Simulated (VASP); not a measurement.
# KMgF3: NMR shieldings

What are the shielding tensors of KMgF3? The cell has space group Pm-3m. The start is a cell from a database of measured crystal structures.

Program: VASP 6.6.1. Level of theory: PBE; plane waves and PAW (K_sv, Mg, F), in the first sound run; inputs show where later runs differ. Results are calculated unless marked as measured.

### Step 1. Set-up

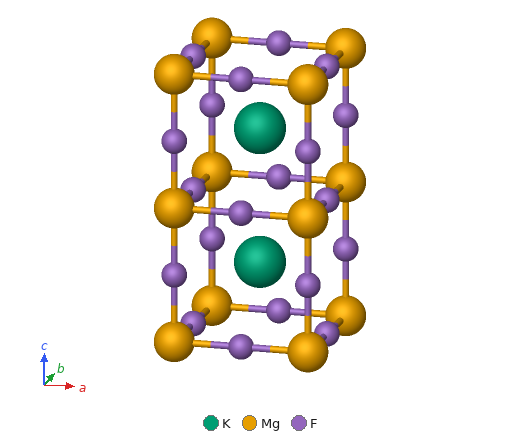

The starting structure, seen slightly off an axis (potassium teal, magnesium orange, fluorine purple). 1×1×2 cells are drawn. Some periodic images of atoms are drawn too.

As a file:

```xyz
5
Lattice="3.9859 0.0000 0.0000 0.0000 3.9859 0.0000 0.0000 0.0000 3.9859" Properties=species:S:1:pos:R:3 pbc="T T T"
K     1.9929    1.9929    1.9929
Mg    0.0000    0.0000    0.0000
F     1.9929    0.0000    0.0000
F     0.0000    1.9929    0.0000
F     0.0000    0.0000    1.9929
```

### Step 2. Relaxation

The atoms are relaxed first inside the given cell, which is kept (ISIF = 2), since local probes depend on the positions.

INCAR

```
SYSTEM = KMgF3
PREC = Accurate
ENCUT = 520
EDIFF = 1E-06
NELM = 100
ISMEAR = 0
SIGMA = 0.05
LREAL = .FALSE.
ALGO = Normal
GGA = PE
NBANDS = 22
LWAVE = .FALSE.
LCHARG = .FALSE.
KPAR = 2
IBRION = 2
NSW = 60
ISIF = 2
EDIFFG = -0.01
```

POSCAR

```
KMgF3
1.0
    3.9859000000      0.0000000000      0.0000000000
    0.0000000000      3.9859000000      0.0000000000
    0.0000000000      0.0000000000      3.9859000000
K Mg F
1 1 3
Direct
    0.5000000000      0.5000000000      0.5000000000
    0.0000000000      0.0000000000      0.0000000000
    0.5000000000      0.0000000000      0.0000000000
    0.0000000000      0.5000000000      0.0000000000
    0.0000000000      0.0000000000      0.5000000000
```

KPOINTS

```
Automatic mesh
0
Gamma
6 6 6
0 0 0
```

The projector-augmented-wave data sets are K_sv, Mg and F (PBE family, release 64).

Launch:

```bash
$ mpirun -np 2 vasp_std
```

The log of the run:

```text
[banner, memory and clock lines left out]
running    2 mpi-ranks, on    1 nodes
 distrk:  each k-point on    1 cores,    2 groups
 distr:  one band on    1 cores,    1 groups

 POSCAR found type information on POSCAR K MgF
 POSCAR found :  3 types and       5 ions
 LDA part: xc-table for (Slater+PW92), standard interpolation
 POSCAR, INCAR and KPOINTS ok, starting setup
 FFT: planning ... GRIDC
 FFT: planning ... GRID_SOFT
 FFT: planning ... GRID
 WAVECAR not read
 entering main loop
       N       E                     dE             d eps       ncg     rms          rms(c)
DAV:   1     0.226277106254E+03    0.22628E+03   -0.17582E+04   912   0.140E+03
DAV:   2    -0.152421810546E+02   -0.24152E+03   -0.23404E+03  1114   0.363E+02
DAV:   3    -0.260535149958E+02   -0.10811E+02   -0.10770E+02  1214   0.722E+01
DAV:   4    -0.266211103767E+02   -0.56760E+00   -0.56698E+00  1358   0.938E+00
DAV:   5    -0.266239644054E+02   -0.28540E-02   -0.28540E-02  1134   0.716E-01    0.901E+00
DAV:   6    -0.244202667058E+02    0.22037E+01   -0.80872E+00  1018   0.208E+01    0.391E+00
DAV:   7    -0.244141579002E+02    0.61088E-02   -0.24137E-01  1168   0.306E+00    0.241E+00
DAV:   8    -0.244148678409E+02   -0.70994E-03   -0.78195E-02  1066   0.270E+00    0.332E-01
DAV:   9    -0.244142001478E+02    0.66769E-03   -0.20819E-02  1120   0.102E+00    0.151E-01
DAV:  10    -0.244142785196E+02   -0.78372E-04   -0.18186E-03  1120   0.316E-01    0.770E-02
DAV:  11    -0.244142805109E+02   -0.19913E-05   -0.19287E-05  1104   0.333E-02    0.739E-02
DAV:  12    -0.244142835301E+02   -0.30192E-05   -0.20391E-05   922   0.377E-02    0.307E-02
DAV:  13    -0.244142807315E+02    0.27986E-05   -0.40278E-06  1084   0.223E-02    0.207E-02
DAV:  14    -0.244142769863E+02    0.37452E-05   -0.63811E-06  1012   0.186E-02    0.109E-02
DAV:  15    -0.244142763429E+02    0.64339E-06   -0.59214E-07   530   0.608E-03
   1 F= -.24414276E+02 E0= -.24414276E+02  d E =-.244143E+02
 curvature:   0.00 expect dE= 0.000E+00 dE for cont linesearch  0.000E+00
 trial: gam= 0.00000 g(F)=  0.000E+00 g(S)=  0.000E+00 ort = 0.000E+00 (trialstep = 0.100E+01)
 search vector abs. value=  0.100E-09
 reached required accuracy - stopping structural energy minimisation
```

Run time: 26 s. Hardware: 2 MPI ranks of Intel Xeon Platinum 8488C (Sapphire Rapids), shared host; peak memory 0.33 GiB; 36 s of CPU time.

The logs omit lines about the potential files and the build; timing stands in the text.

Parts of OUTCAR (step 2):

```text
ion  position               nearest neighbor table
   1  0.500  0.500  0.500-   3 2.82   4 2.82   5 2.82   3 2.82   4 2.82   3 2.82   5 2.82   3 2.82
                             4 2.82   5 2.82   4 2.82   5 2.82   2 3.45   2 3.45   2 3.45   2 3.45
   2  0.000  0.000  0.000-   3 1.99   4 1.99   5 1.99   5 1.99   4 1.99   3 1.99   1 3.45   1 3.45
                             1 3.45   1 3.45   1 3.45   1 3.45   1 3.45   1 3.45
   3  0.500  0.000  0.000-   2 1.99   2 1.99   1 2.82   1 2.82   1 2.82   1 2.82
   4  0.000  0.500  0.000-   2 1.99   2 1.99   1 2.82   1 2.82   1 2.82   1 2.82
   5  0.000  0.000  0.500-   2 1.99   2 1.99   1 2.82   1 2.82   1 2.82   1 2.82

  LATTYP: Found a simple cubic cell.
 ALAT       =     3.9859000000

 Subroutine GETGRP returns: Found 48 space group operations
 (whereof 48 operations were pure point group operations)

The static configuration has the point symmetry O_h .

 Found     20 irreducible k-points:

   k-points           NKPTS =     20   k-points in BZ     NKDIM =     20   number of bands    NBANDS=     22

   dimension x,y,z NGX =    30 NGY =   30 NGZ =   30
   dimension x,y,z NGXF=    60 NGYF=   60 NGZF=   60

   ENCUT  =  520.0 eV  38.22 Ry    6.18 a.u.   7.41  7.41  7.41*2*pi/ulx,y,z

   NELECT =      32.0000    total number of electrons

 k-points in reciprocal lattice and weights: Automatic mesh
   0.00000000  0.00000000  0.00000000       0.005
   0.16666667  0.00000000  0.00000000       0.028
   0.33333333  0.00000000  0.00000000       0.028
   0.50000000  0.00000000  0.00000000       0.014
   0.16666667  0.16666667  0.00000000       0.056
   0.33333333  0.16666667  0.00000000       0.111
   0.50000000  0.16666667  0.00000000       0.056
   0.33333333  0.33333333  0.00000000       0.056
   0.50000000  0.33333333  0.00000000       0.056
[...]
0.50000000  0.50000000  0.33333333       0.028
   0.50000000  0.50000000  0.50000000       0.005

 average (electrostatic) potential at core
       1 -34.4590       2 -38.3401       3 -77.5006       4 -77.5006       5 -77.5006

 E-fermi :  -1.3312

 k-point     1 :       0.0000    0.0000    0.0000
  band No.  band energies     occupation
    ...
     12      -2.2225      2.00000
     13      -2.2225      2.00000
     14      -1.9231      2.00000
     15      -1.9231      2.00000
     16      -1.9231      2.00000
     17       5.7035      0.00000
     18       8.4797      0.00000
     19       8.4797      0.00000
     20      10.6355      0.00000
     21      10.6355      0.00000
    ...

 k-point     2 :       0.1667    0.0000    0.0000
  band No.  band energies     occupation
    ...
     12      -2.2787      2.00000
     13      -2.2787      2.00000
     14      -2.1806      2.00000
     15      -1.9762      2.00000
     16      -1.9762      2.00000
     17       6.1857      0.00000
     18       8.7244      0.00000
     19       8.7685      0.00000
     20      10.7631      0.00000
     21      10.7782      0.00000
    ...

 k-point     3 :       0.3333    0.0000    0.0000
  band No.  band energies     occupation
    ...
     12      -2.4081      2.00000
     13      -2.3973      2.00000
     14      -2.3973      2.00000
     15      -2.0791      2.00000
     16      -2.0791      2.00000
     17       7.3641      0.00000
     18       9.2290      0.00000
     19       9.2425      0.00000
     20      11.0592      0.00000
     21      11.0676      0.00000
    ...

  Total        1.3054173      1.3054173      1.3054173      0.0000000     -0.0000000      0.0000000
  in kB       33.0278849     33.0278849     33.0278849      0.0000000     -0.0000000      0.0000000
  external PRESSURE =      33.0278849 kB  Pullay stress =       0.0000000 kB

  energy-cutoff  :      520.00
  volume of cell :       63.33
      direct lattice vectors                 reciprocal lattice vectors
     3.985900000  0.000000000  0.000000000     0.250884367  0.000000000  0.000000000
     0.000000000  3.985900000  0.000000000     0.000000000  0.250884367  0.000000000
     0.000000000  0.000000000  3.985900000     0.000000000  0.000000000  0.250884367

 POSITION                                       TOTAL-FORCE (eV/Angst)
 -----------------------------------------------------------------------------------
      1.99295      1.99295      1.99295         0.000000      0.000000      0.000000
      0.00000      0.00000      0.00000         0.000000      0.000000      0.000000
      1.99295      0.00000      0.00000         0.000000      0.000000      0.000000
      0.00000      1.99295      0.00000         0.000000      0.000000      0.000000
      0.00000      0.00000      1.99295         0.000000      0.000000      0.000000
 -----------------------------------------------------------------------------------
    total drift:                                0.000000     -0.000000      0.000000

  FREE ENERGIE OF THE ION-ELECTRON SYSTEM (eV)
  ---------------------------------------------------
  free  energy   TOTEN  =       -24.4142763429 eV

  energy  without entropy=      -24.4142763429  energy(sigma->0) =      -24.41427634

 reached required accuracy - stopping structural energy minimisation

[... 3 further parts left out ...]
```

The run keeps the 48 symmetry operations of its start, so it cannot find a distortion of lower symmetry.

The forces vanish from the start, and no atom moves.

This step gave:

```yaml
free_energy_toten: -24.41 eV
fermi_energy: -1.331 eV
pressure: 3.303 GPa
```

The forces stay under 1e-4 eV/Å.

### Step 3. Ground state

This step: LDA; plane waves and PAW (K_sv, Mg, F) (VASP 6.6.1).

A ground-state run shows first whether the cell has a gap, which the response steps need; its size sets how fine their mesh has to be.

INCAR

```
SYSTEM = KMgF3
PREC = Accurate
ENCUT = 520
EDIFF = 1E-07
NELM = 100
ISMEAR = 0
SIGMA = 0.01
LREAL = .FALSE.
ALGO = Normal
GGA = CA
NBANDS = 22
LORBIT = 11
LWAVE = .FALSE.
LCHARG = .FALSE.
KPAR = 2
```

POSCAR is that of step 2.

KPOINTS is that of step 2.

Launch:

```bash
$ mpirun -np 2 vasp_std
```

The log of the run:

```text
[banner, memory and clock lines left out]
running    2 mpi-ranks, on    1 nodes
 distrk:  each k-point on    1 cores,    2 groups
 distr:  one band on    1 cores,    1 groups

 POSCAR found type information on POSCAR K MgF
 POSCAR found :  3 types and       5 ions
|                                                                             |
|               ----> ADVICE to this user running VASP <----                  |
|                                                                             |
|     You enforced a specific xc type in the INCAR file but a different       |
|     [... a line on the potential file left out ...]
|     I HOPE YOU KNOW WHAT YOU ARE DOING!                                     |
|                                                                             |

 LDA part: xc-table for (Slater(with rela. corr.)+CA(PZ))
 , standard interpolation
 POSCAR, INCAR and KPOINTS ok, starting setup
 FFT: planning ... GRIDC
 FFT: planning ... GRID_SOFT
 FFT: planning ... GRID
 WAVECAR not read
 entering main loop
       N       E                     dE             d eps       ncg     rms          rms(c)
DAV:   1     0.220278716713E+03    0.22028E+03   -0.17463E+04   912   0.140E+03
DAV:   2    -0.177462429064E+02   -0.23802E+03   -0.23050E+03  1122   0.359E+02
DAV:   3    -0.284120209825E+02   -0.10666E+02   -0.10624E+02  1222   0.713E+01
DAV:   4    -0.289141257076E+02   -0.50210E+00   -0.50155E+00  1358   0.903E+00
DAV:   5    -0.289167624928E+02   -0.26368E-02   -0.26367E-02  1152   0.680E-01    0.786E+00
DAV:   6    -0.271587668180E+02    0.17580E+01   -0.62350E+00  1018   0.185E+01    0.436E+00
DAV:   8    -0.270621501118E+02    0.37858E-01   -0.68232E-02  1074   0.251E+00    0.311E-01
DAV:   9    -0.270611169404E+02    0.10332E-02   -0.15253E-02  1232   0.847E-01    0.134E-01
DAV:  10    -0.270610197588E+02    0.97182E-04   -0.13380E-03  1136   0.238E-01    0.863E-02
DAV:  11    -0.270610071871E+02    0.12572E-04   -0.40881E-05  1072   0.544E-02    0.430E-02
DAV:  12    -0.270609960447E+02    0.11142E-04   -0.53453E-05  1044   0.572E-02    0.130E-02
DAV:  13    -0.270609959123E+02    0.13243E-06   -0.26156E-06  1160   0.112E-02    0.403E-03
DAV:  14    -0.270609959580E+02   -0.45705E-07   -0.19829E-07   910   0.252E-03
   1 F= -.27060996E+02 E0= -.27060996E+02  d E =-.271268E-75
```

Wall time 26 s (2 MPI ranks); peak memory 0.3 GiB; 34 s of CPU time.

From OUTCAR (step 3):

```text
The static configuration has the point symmetry O_h .

 Found     20 irreducible k-points:

   NELECT =      32.0000    total number of electrons

 E-fermi :  -1.8941

 k-point     1 :       0.0000    0.0000    0.0000
  band No.  band energies     occupation
    ...
     12      -2.6631      2.00000
     13      -2.6631      2.00000
     14      -2.3486      2.00000
     15      -2.3486      2.00000
     16      -2.3486      2.00000
     17       4.9458      0.00000
     18       7.7583      0.00000
     19       7.7583      0.00000
     20      10.0087      0.00000
     21      10.0087      0.00000
    ...

 k-point     2 :       0.1667    0.0000    0.0000
  band No.  band energies     occupation
    ...
     12      -2.7221      2.00000
     13      -2.7221      2.00000
     14      -2.6200      2.00000
     15      -2.4040      2.00000
     16      -2.4040      2.00000
     17       5.4352      0.00000
     18       8.0132      0.00000
     19       8.0534      0.00000
     20      10.1477      0.00000
     21      10.1608      0.00000
    ...

  Total       -1.8381982     -1.8381982     -1.8381982     -0.0000000      0.0000000     -0.0000000
  in kB      -46.5075791    -46.5075791    -46.5075791     -0.0000000      0.0000000     -0.0000000
  external PRESSURE =     -46.5075791 kB  Pullay stress =       0.0000000 kB

  FREE ENERGIE OF THE ION-ELECTRON SYSTEM (eV)
  ---------------------------------------------------
  free  energy   TOTEN  =       -27.0609959580 eV

  energy  without entropy=      -27.0609959580  energy(sigma->0) =      -27.06099596

 total charge
# of ion       s       p       d       tot
------------------------------------------
    1        1.951   5.523   0.029   7.503
    2        0.130   0.166   0.082   0.378
    3        1.721   4.378   0.000   6.099
    4        1.721   4.378   0.000   6.099
    5        1.721   4.378   0.000   6.099
--------------------------------------------------
tot          7.243  18.823   0.111  26.178

[... 9 parts as in an earlier step ...]

[... 5 further parts left out ...]
```

The gap is read on the k-mesh alone, so it is an upper bound where the band edges lie off the mesh. The PAW data sets were made with PBE, though LDA sets exist; this is a small mismatch.

This step gave:

- free energy (TOTEN): -27.06 eV
- Fermi energy: -1.894 eV
- pressure: -4.651 GPa
- gap on the k-mesh: 6.968 eV
- least direct gap on the k-mesh: 7.294 eV

The cell has a gap of 6.97 eV on this mesh and a pressure of -4.7 GPa, which holds the misfit of the given cell and coordinates with this functional, and any error of cutoff, mesh and data sets.

(Continued in part 2 of 4.)

[Lines on the potential files, build, host, timing and source positions are cut from VASP's logs without a mark.]

[Logs are printed without paths, hosts, clocks, repeated set-up lines and the standing remarks that a program may print on its own settings, such as how far it seeks lower states.]

[Hosts, paths, dates, database ids (printed as entryN), source tags and the programs' standing remarks are cut or masked in the printed files.]
